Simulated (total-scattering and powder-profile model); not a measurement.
# Small-angle scattering by a nanoparticle of VSe₂

A sphere 2.4 nm across, with 366 atoms, was cut from crystalline VSe₂, and its scattering of X-rays was summed over all pairs of atoms. It lies in vacuum.

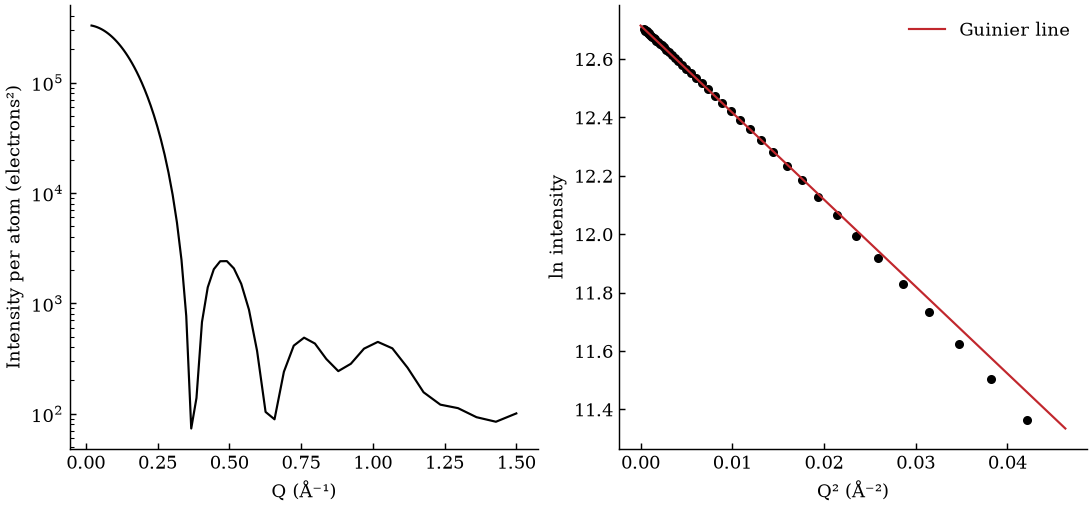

At small Q the intensity follows exp(−Q²R_g²/3). The slope of ln I against Q² is −29.8 Å², so R_g = √(3 × 29.8) = 9.5 Å; the atoms' positions give 9.3 Å. For a smooth sphere R_g = √(3/5) R, 9.3 Å for the radius of 12 Å. The first minimum, at 0.37 Å⁻¹, tells the size too: a sphere has it where QR = 4.49, so R = 12.1 Å.

Unless a measurement is named, the values are calculated.

Measured cost of a run of the study that this comes from (pymatgen, X-ray powder pattern, VSe2): 1.4 s on 1 thread of Arm Neoverse V2, shared host.
